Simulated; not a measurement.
# Single-point calculation, with input and output: Al6N5 (charge +3)

Al6N5 (defect cell, 11 atoms in the cell, total charge +3), computed with DFT PBEsol, scalar-relativistic, plane waves, PAW, PAW set soft_1, no spin polarisation.

The structure derives from a Materials Project entry. Figures and captions count atoms from 1; the log counts them from 0 in places.

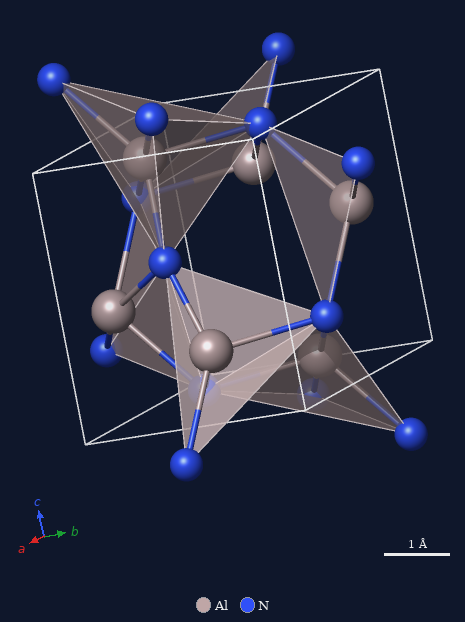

Fig. 1: The input geometry (polyhedral view of the cell of the calculation, seen slightly off an axis; polyhedra are completed across the faces of the cell).

Results in brief

```tsv
quantity	value
outcome	converged
electrons treated	40
free energy	−5073.8249 eV
Fermi energy	7.521 eV
gap on the k-point mesh	none (metallic)
pressure	31.39 GPa
largest force (length of the vector)	5.388 eV/Å
hardware	4 threads of Arm Neoverse N1, 98 GiB of memory available, shared host
wall time	28 s (CPU time 1.8 min)
peak memory	0.6 GiB
```

Remarks

The program warns: the PAW datasets were made with another functional.

Input
```yaml
crystal:
  lattice:
    - [-3.3014697842, 0.0, 4.1398709024]
    - [1.6507348921, -2.859156703, 4.1398709024]
    - [1.6507348921, 2.859156703, 4.1398709024]
  atoms:
    - { symbol: Al, position: [0.25, 0.9166666667, 0.5833333333] }
    - { symbol: Al, position: [0.5833333333, 0.25, 0.9166666667] }
    - { symbol: Al, position: [0.9166666667, 0.5833333333, 0.25] }
    - { symbol: Al, position: [0.75, 0.0833333333, 0.4166666667] }
    - { symbol: Al, position: [0.0833333333, 0.4166666667, 0.75] }
    - { symbol: Al, position: [0.4166666667, 0.75, 0.0833333333] }
    - { symbol: "N", position: [0.4166666667, 0.0833333333, 0.75] }
    - { symbol: "N", position: [0.75, 0.4166666667, 0.0833333333] }
    - { symbol: "N", position: [0.7676038198, 0.3643701006, 0.5659869602] }
    - { symbol: "N", position: [0.25, 0.5833333333, 0.9166666667] }
    - { symbol: "N", position: [0.5833333333, 0.9166666667, 0.25] }
total_charge: 3
basis:
  ecutwfc: 420
kpoints:
  mp_grid: { grid: [6, 6, 6] }
hamiltonian:
  xc: pbesol
  pseudopotentials: { kind: paw, paw: { folder: soft_1 } }
scf:
  occupations: { method: gaussian, width: 0.05 }
output:
  forces: true
  stress: true
  eigenvalues: true
  write_density: true
  write_potential: true
  elf: true
  volumetric_format: npy
```

Launch command:
```bash
dft run input.yaml --threads 4 --pin off --max-ram 8192MiB --backend cpu --events-out ev --progress --plain --runs-dir out
```

What the program printed
```
Warning: [file] the record states the generating functional pbe (its physics header spells it `PBE`), which answers neither for hamiltonian.xc's functional nor for the pbesol family's — results may be inconsistent (PPs are generated against a specific XC)
Warning: [file] the record states the generating functional pbe (its physics header spells it `PBE`), which answers neither for hamiltonian.xc's functional nor for the pbesol family's — results may be inconsistent (PPs are generated against a specific XC)
Engine: dft, aarch64-unknown-linux-gnu
Pseudopotentials: kind: paw
Pseudopotential: Al, paw, valence charge 3, recommended cutoff 420 eV (normal), [file]
Pseudopotential: N, paw, valence charge 5, recommended cutoff 420 eV (normal), [file]
Functional definition: PBEsol
  exchange = pbesol_x
  correlation = pbesol_c
Crystal: 11 atoms, lattice volume = 117.234 Å³
Basis set: ecut = 420 eV, 2275 PW (Γ), exchange–correlation on 72×72×72 points (8 copies of the dense FFT grid, shifted against one another)
Bands: 31, of which v1, the nominal top of the filled ones, is band 20 counted from 1 (19 counted from 0)
Symmetry: 1 space group operations
Space group: P1 (ITA 1), of the structure as read, at distance tolerance 4.9e-5 Å
k-points: 112 of 216 (time reversal used)
Non-local potential: Al, projectors of the file, l = 0: 2, l = 1: 2, l = 2: 1
Non-local potential: N, projectors of the file, l = 0: 2, l = 1: 2, l = 2: 1
PAW form: soft (Blöchl's): semilocal exchange-correlation on the pseudo side does not see the compensation charge
PAW frozen core: Al, regenerated for the run's functional, and the local potential with it (the file was generated under x = pbe(κ = 0.804, μ = 0.2195149727645171), c = pbe(β = 0.06672455060314922))
PAW frozen core: N, regenerated for the run's functional, and the local potential with it (the file was generated under x = pbe(κ = 0.804, μ = 0.2195149727645171), c = pbe(β = 0.06672455060314922))
PAW one-centre angular grid: Al, 110 points (default); XC on 64 Gauss nodes
PAW one-centre angular grid: N, 110 points (default); XC on 64 Gauss nodes
Initial density: superposition of atomic densities (chi_scale 0.1, normalization cell, long waves kept (reshape's long-wave potential 0.07 eV rms))
Initial wavefunctions: pseudopotential atomic-orbital guess
Functional: x = pbesol(κ = 0.804, μ = 0.12345679012345678), c = pbesol(β = 0.046)
SCF iter   1: F=—  HF=-5097.122919 eV  |F-HF|=—  |Δ(HF+E_count)|=         —  Δρ=2.19e-1  dr2=8.35e1  ethr=3.10e-3  ⟨swp⟩=6.6  Hψ=17491  notcnv=0  defer=131
preconditioner: auto → Resta (q_TF=auto, 2.281 Å⁻¹)  ε∞=3.3  [insulator: Δε(μ)=2.618 eV  Ē_g=14.377 eV  σ=0.050 eV  W_gap=1.00  n_scr=20 (ndim 8)  ℏωp=21.7 eV  f_vac=0.000  D(μ)=0.00/eV (n_scr^D=0)  ε∞_Penn≈3.3]
SCF iter   2: F=—  HF=-5075.046003 eV  |F-HF|=—  |Δ(HF+E_count)|=    2.21e1  Δρ=7.73e-2  dr2=4.58e0  ethr=3.10e-3  ⟨swp⟩=4.0  Hψ=10379  notcnv=0  defer=571
preconditioner: auto → Kerker (q_TF=auto, 2.281 Å⁻¹)  [metal: Δε(μ)=0.002 eV  Ē_g=11.613 eV  σ=0.050 eV  W_gap=0.03  n_scr=20 (ndim 8)  ℏωp=21.7 eV  f_vac=0.000  D(μ)=2.54/eV (n_scr^D=14)]
SCF iter   3: F=—  HF=-5074.199107 eV  |F-HF|=—  |Δ(HF+E_count)|=   8.47e-1  Δρ=3.46e-2  dr2=1.38e0  ethr=3.10e-3  ⟨swp⟩=2.2  Hψ=6904  notcnv=0  defer=564
SCF iter   4: F=—  HF=-5073.877644 eV  |F-HF|=—  |Δ(HF+E_count)|=   3.21e-1  Δρ=1.70e-2  dr2=4.34e-1  ethr=3.10e-3  ⟨swp⟩=3.1  Hψ=5561  notcnv=0  defer=564
SCF iter   5: F=—  HF=-5073.835300 eV  |F-HF|=—  |Δ(HF+E_count)|=   4.23e-2  Δρ=6.78e-3  dr2=8.42e-2  ethr=1.08e-3  ⟨swp⟩=1.2  Hψ=3923  notcnv=0  defer=555
SCF iter   6: F=—  HF=-5073.826243 eV  |F-HF|=—  |Δ(HF+E_count)|=   9.06e-3  Δρ=2.43e-3  dr2=1.06e-2  ethr=2.11e-4  ⟨swp⟩=2.4  Hψ=4129  notcnv=0  defer=555
SCF iter   7: F=—  HF=-5073.824993 eV  |F-HF|=—  |Δ(HF+E_count)|=   1.25e-3  Δρ=5.46e-4  dr2=5.46e-4  ethr=2.66e-5  ⟨swp⟩=1.0  Hψ=3178  notcnv=0  defer=555
SCF iter   8: F=—  HF=-5073.824939 eV  |F-HF|=—  |Δ(HF+E_count)|=   5.49e-5  Δρ=1.63e-4  dr2=6.32e-5  ethr=1.36e-6  ⟨swp⟩=1.1  Hψ=3029  notcnv=0  defer=555
SCF iter   9: F=—  HF=-5073.824919 eV  |F-HF|=—  |Δ(HF+E_count)|=   1.99e-5  Δρ=2.39e-5  dr2=1.07e-6  ethr=1.58e-7  ⟨swp⟩=1.8  Hψ=3991  notcnv=0  defer=555
SCF iter  10: F=-5073.824918 eV  HF=-5073.824918 eV  |F-HF|=2.79e-8  |Δ(HF+E_count)|=   1.94e-7  Δρ=6.26e-6  dr2=7.01e-8  ethr=2.50e-10  ⟨swp⟩=16.1  Hψ=29125  notcnv=0
SCF 1 converged in 10 iterations: F = -5073.824918 eV  dr2 = 7.01e-8
  greatest PAW one-centre occupation: 0.829 electrons in one spin orbital (limit 2), on the N atom at site 8 (counted from 0), in its partial waves of l = 0
```

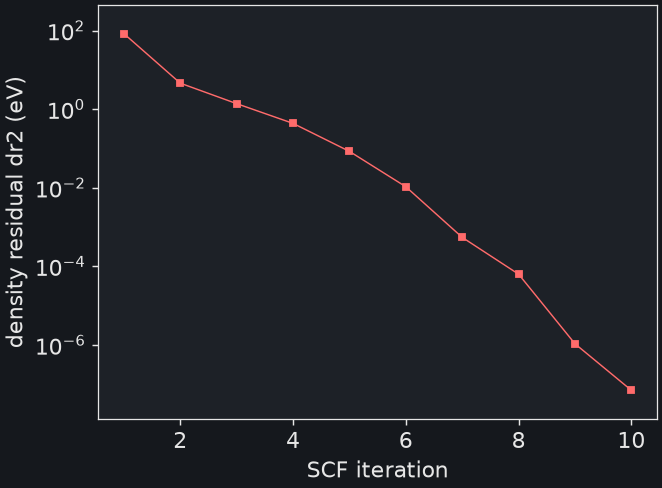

Fig. 2: Convergence of the self-consistent field: density residual dr2 against the SCF iteration. The residual falls at every step.

```
SCF converged after 10 iterations
Free energy (F): -5073.824918 eV
Harris-Foulkes:  -5073.824918 eV  (|F-HF|=2.79e-8)
Internal energy: -5073.820335 eV  (E = F + TS)
E sigma→0 (E₀):  -5073.822627 eV
Entropy (-TS):   -0.004583 eV (-0.417 meV/atom)
Fermi energy:    7.521457 eV
--- Per-component energies (eV) ---
  E_band       = 71.922090
  E_kinetic    = 759.705612
  E_local      = -1196.442849  (includes V_loc(G=0)·N_el)
  E_nonlocal   = 228.506920
  E_hartree    = 461.438375
  E_xc         = -497.884497
  E_vxc        = -523.828082  (∫ρ·V_xc dr)
  E_paw        = -3353.470476  (= ΣΔE_a)
  E_vpaw       = -118.897583  (= ΣTr[D̂ρ^β])
  E_aug_tail   = 0.004106  (compensation charges beyond the density's cutoff)
  E_ewald      = -1475.932855
  E_core_change = 0.255328  (= ΣΔE_core)
  E_smearing   = -0.004583  (= −TS)
  E_closure    = -0.000000  (closes the sum)
  E_deformation_potential = 52.265890  (in the stress; not in F)
  Σ components = -5073.824918   (vs F -5073.824918, Δ=0.00e0)
--- Forces (eV/Å), atoms counted from 1 ---
  atom   1  Al    -0.73650376     0.30751045     2.30311539
  atom   2  Al     3.24608380     3.26974820     0.33946446
  atom   3  Al    -0.99218813    -4.29454973    -1.82978536
  atom   4  Al     1.76077563    -0.92170592    -1.03108429
  atom   5  Al     0.48536805     1.38941680     0.85082632
  atom   6  Al    -1.55870072    -0.88364207     0.08553367
  atom   7  N      1.02204118    -0.03337681    -1.51381350
  atom   8  N     -0.60866656    -0.22291360    -0.95957594
  atom   9  N     -4.75027381     1.88014798     1.71076111
  atom  10  N      1.69943870    -0.21077355     0.20004362
  atom  11  N      0.43256427    -0.27986553    -0.15547965
  max |Σ_I F_I| component: 6.13e-5 eV/Å
--- Stress (GPa, compression-positive) ---
       28.476596      10.307085       3.535944
       10.307113      41.887877      -2.889782
        3.535951      -2.889779      23.815587
  P = ⅓ Tr σ = 31.3934 GPa (313.934 kbar)
--- Band table (eV; the first three rows and the last of 112) ---
  k-point 0: bands = ["-8.1485", "-5.8458", "-5.6913", "-5.5107", "-4.8805", "1.4030", "1.8207", "2.1701", "2.2617", "2.7774", "3.2595", "3.3843", "4.4648", "4.8878", "5.1778", "5.6509", "6.4217", "7.0150", "7.2606", "7.3892", "8.0803", "10.4657", "11.4600", "11.9536", "13.2304", "13.3645", "14.5228", "15.4649", "16.3654", "16.9098", "16.9820"]
  k-point 1: bands = ["-8.0330", "-6.0649", "-5.7277", "-5.4479", "-4.9232", "1.5143", "1.9073", "2.0612", "2.4076", "2.8012", "3.0858", "3.8363", "4.4812", "4.7180", "5.1886", "6.0987", "6.2798", "6.6567", "7.1282", "7.5130", "7.8442", "10.4721", "11.2179", "11.9698", "13.1451", "13.4659", "14.9443", "15.6583", "16.0452", "16.5752", "16.9324"]
  k-point 2: bands = ["-7.7014", "-6.5823", "-5.7554", "-5.3622", "-5.0228", "1.6824", "1.8108", "2.0537", "2.7196", "2.9406", "3.4771", "3.9581", "4.5851", "4.8320", "5.2476", "5.6179", "6.2161", "6.5504", "6.8637", "7.4192", "7.8563", "10.4617", "10.9564", "12.0855", "12.8643", "13.5234", "15.2437", "15.4942", "15.8309", "16.5083", "16.8839"]
  k-point 111: bands = ["-7.2274", "-6.5029", "-5.8153", "-5.7643", "-5.5671", "1.5136", "2.1712", "2.5386", "2.9327", "3.1998", "3.6801", "3.9087", "4.9500", "5.3805", "5.5070", "5.7352", "5.7990", "5.8807", "6.3088", "6.7174", "8.2690", "10.2386", "11.2583", "11.5508", "13.3712", "13.8211", "14.8849", "15.7732", "16.0736", "16.4697", "16.8645"]
```

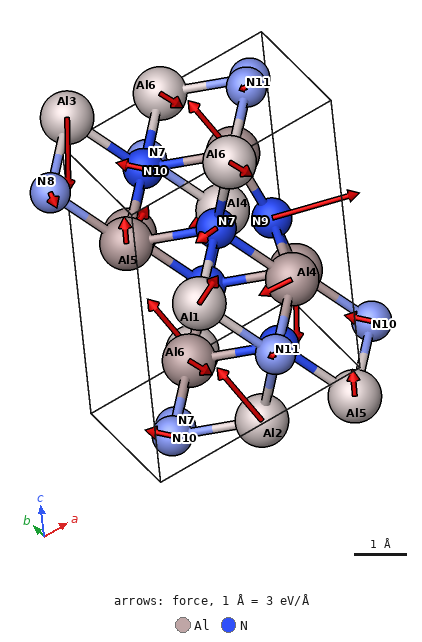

Fig. 3: Forces on the atoms as red arrows (ball-and-stick view of the cell of the calculation, seen slightly off an axis; neighbours outside the cell are drawn fainter; atoms are numbered from 1 in the order of the input). The largest act on N9 (5.39 eV/Å); Al3 (4.77 eV/Å); Al2 (4.62 eV/Å); Al1 (2.44 eV/Å), among others. The geometry is not a stationary point of this energy.

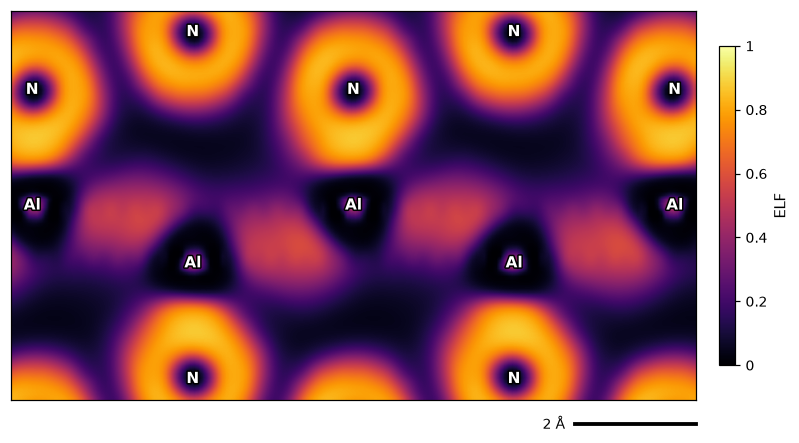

Fig. 4: Electron localisation function on the (101) plane of the calculation cell. Al–N (1.91 Å): the ELF is about 0.85 at the midpoint. In a PAW calculation such maps are meaningful between the atoms, not at the nuclei.
